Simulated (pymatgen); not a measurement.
# Site occupancy in a powder pattern: Mn for Ni in CaNi₅H

CaNi₅H in the orthorhombic space group Cmm2, a = 4.845 Å, b = 8.828 Å and c = 3.933 Å (computed by DFT). Kinematic patterns for neutrons of 1.909 Å, with 50 % of the Ni atoms replaced at random by Mn. Each pattern is scaled to its strongest line.

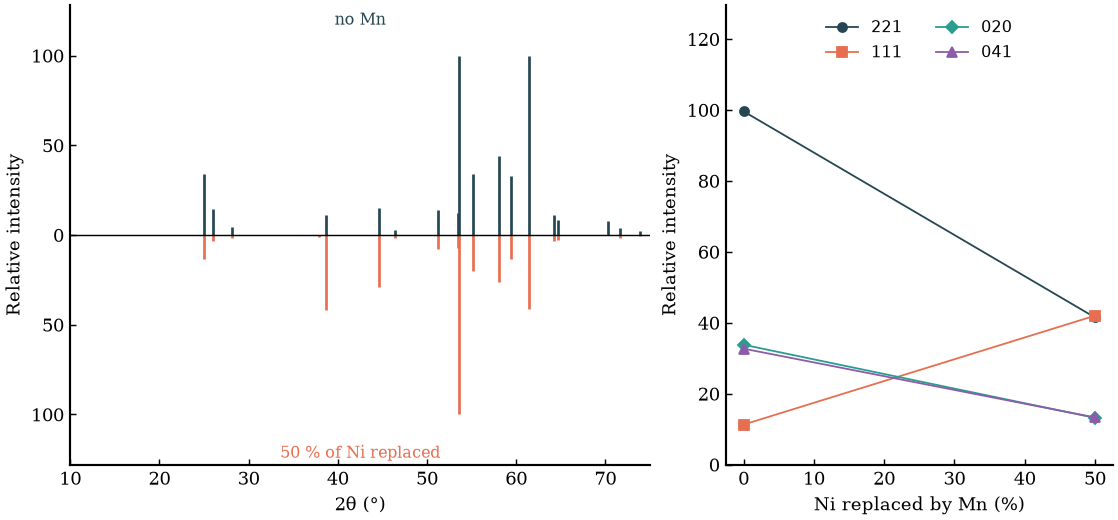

(221) at 61.44° changes most, from 100 % of the strongest line to 42 %. For neutrons Ni has a scattering length of 10.3 fm and Mn one of −3.7 fm, so the site's average goes to 3.3 fm. The cell was kept fixed, so the lines stay where they are; in a real solid solution the lattice constants would change too and shift them. The structure is taken as given: this run doesn't tell whether it is the form that the compound takes at room conditions.

Wall times of the underlying runs (pymatgen, neutron powder pattern, CaNi5H): 2 runs, 1.4 s each, on 1 thread of Arm Neoverse V1, shared host.
